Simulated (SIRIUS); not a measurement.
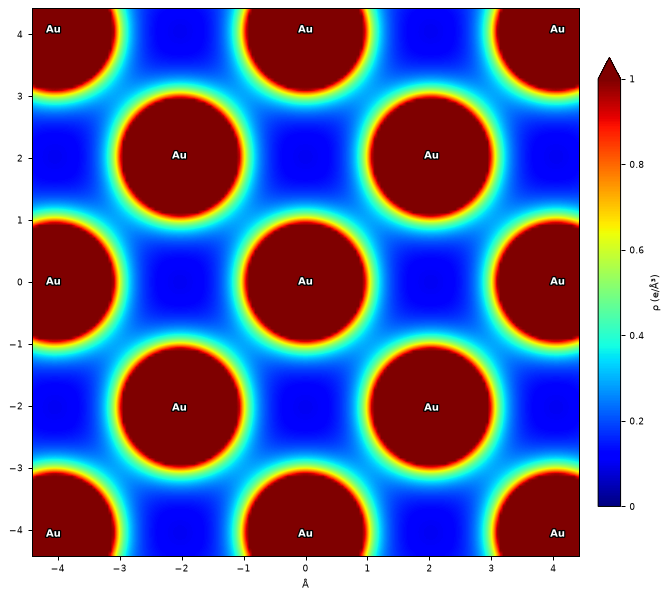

Figure. Au. Total electron density on the (100) plane of the conventional cell.

Space group Fm-3m.

Computed with SIRIUS 7.12.0, Kohn-Sham DFT of a periodic cell, PBEsol, all-electron FP-LAPW.

> Describe what can be read from this map.

The section cuts through Au sites.
Au–Au (2.88 Å): ρ at the midpoint is about 0.29 e/Å³.
Between the atoms the lowest density in this plane is 0.1 e/Å³.

Time and hardware: a run of the PBEsol single point behind this needed 34 s (wall time) on one thread of Intel Xeon 6975P-C (Granite Rapids). The host was shared with other jobs.
